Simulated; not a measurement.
# Structure of GaAg₂

GaAg₂, hexagonal, space group P6̄2m (No. 189); a = 7.853 Å and c = 2.926 Å. This is the relaxed structure, by PBE.

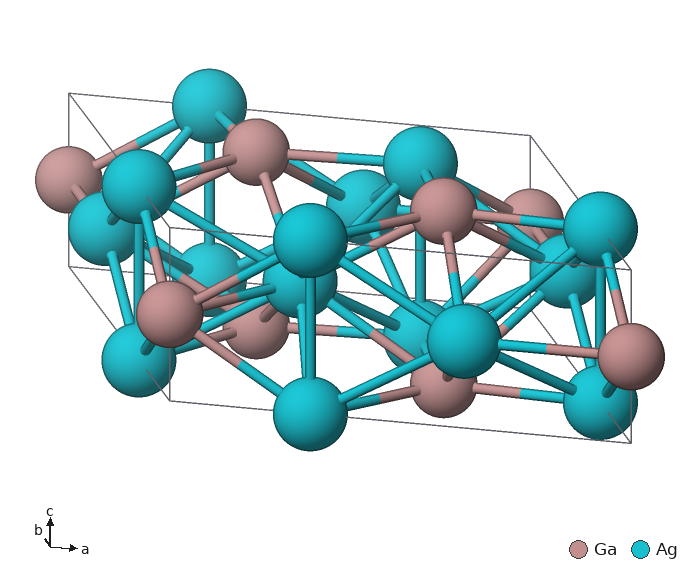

The frame is the conventional cell.

Each Ga has nine Ag neighbours, 2.74–2.91 Å away. Of the 6 Ag atoms in the cell, 3 have eight Ag and four Ga neighbours, 2.74–3.02 Å away, at the corners of a distorted anticuboctahedron. The other 3 have eight Ag and five Ga neighbours, 2.84–3.02 Å away.

With 3 formula units in a cell of 156.3 Å³ the density is 9.10 g/cm³. The run says nothing on whether this crystal structure is the stable one.

Cost of the run (cell relaxation, PBE, GaAg2, 9 atoms, k-mesh 6×6×13, cutoff 420 eV): 24 s of wall time on 4 threads of AMD EPYC 9R45 (Zen 5), shared host.
